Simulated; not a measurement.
# Al₂O₃: vibrational heat capacity

Corundum (Al₂O₃, space group R3̄c, No. 167), with a = 4.779 Å and c = 13.036 Å. The phonons behind the curve were computed with PBE+D3(BJ) by density-functional perturbation theory on 2 × 2 × 2 wavevectors (a plane-wave cutoff of 420 eV and 6 × 6 × 6 k-points), at the computed lattice constants.

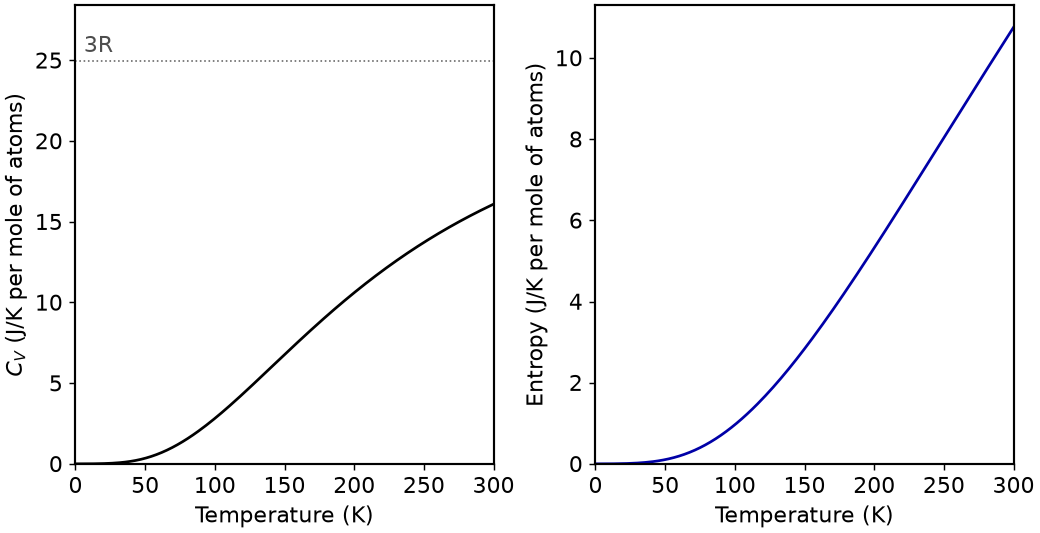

At 300 K the heat capacity is 16.1 J/K per mole of atoms, 65 % of the classical 3R = 24.9. Half of 3R is reached at 228 K. The highest phonon frequency is 881 cm⁻¹, which corresponds to 1267 K: far below that temperature the stiffest modes are hardly excited. The vibrational entropy at 300 K is 10.7 J/K per mole of atoms. All of this is harmonic, at constant volume.

The run (DFPT phonons, PBE+D3(BJ), Al2O3, 10 atoms, k-mesh 6×6×6, cutoff 420 eV, q-mesh 2×2×2) took 5.7 min on 4 threads of Intel Xeon at 2.50GHz (Skylake/Cascade Lake), shared host.
